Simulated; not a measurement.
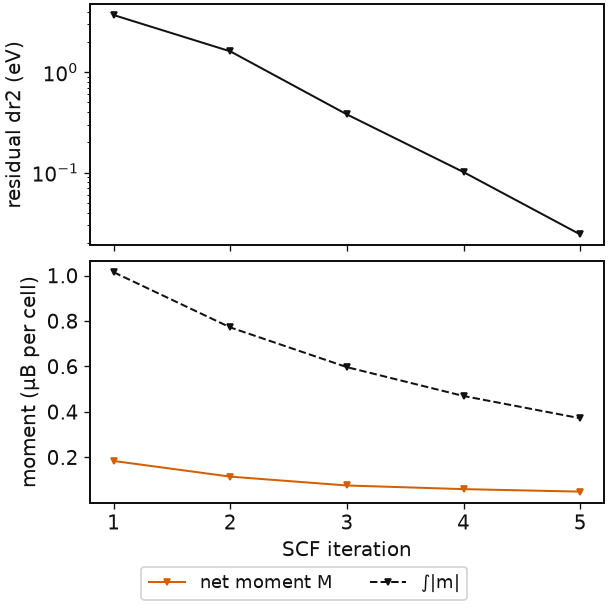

The plot shows the SCF iterations of a calculation: density residual dr2, magnetic moments. dr2 is the charge part; the magnetisation has a residual of its own.

SnO (4 atoms in the cell), run with an electronic-structure code.

```
crystal:
  lattice:
    - [3.691215588, 0.0, 0.0]
    - [0.0, 3.691215588, 0.0]
    - [0.0, 0.0, 4.8957807369]
  atoms:
    - { symbol: Sn, position: [0.0, 0.5, 0.2423986461], spin: 1.0 }
    - { symbol: Sn, position: [0.5, 0.0, 0.7576013539], spin: 2.0 }
    - { symbol: O, position: [0.0, 0.0, 0.0], spin: 3.0 }
    - { symbol: O, position: [0.5, 0.5, 0.0], spin: 1.0 }
kpoints:
  mp_grid: { grid: [12, 12, 10] }
hamiltonian:
  xc: pbesol
  pseudopotentials: { kind: nc }
scf:
  occupations: { method: gaussian, width: 0.15 }
  convergence: { dr2_threshold: 0.0001 }
output:
  forces: true
  eigenvalues: true
  stress: true
magnetization:
  spin_polarized: true
```

Launched with:
```bash
dft run input.yaml --threads 2 --pin off --max-ram 5120MiB --backend cpu --events-out ev --progress --plain --runs-dir out
```

Q: How did this run end?

A: It was still iterating, at step 5, when the time limit ended it. The residual is still falling at the last step (down to 0.024).

Q: What is the residual at the start and at the end?

A: It starts near 4 and ends near 0.024 eV.

Q: What happens to the magnetisation?

A: The net moment goes from 0.18 to 0.05 μB per cell, though in an unconverged run this needn't be final.

Cost: the run behind this (4 atoms in its input) was stopped at its time limit after 45 s of wall time on 2 threads of Intel Xeon 6975P-C (Granite Rapids), with a peak memory of 2.4 GiB. The host was shared with other jobs. The program was a development build.
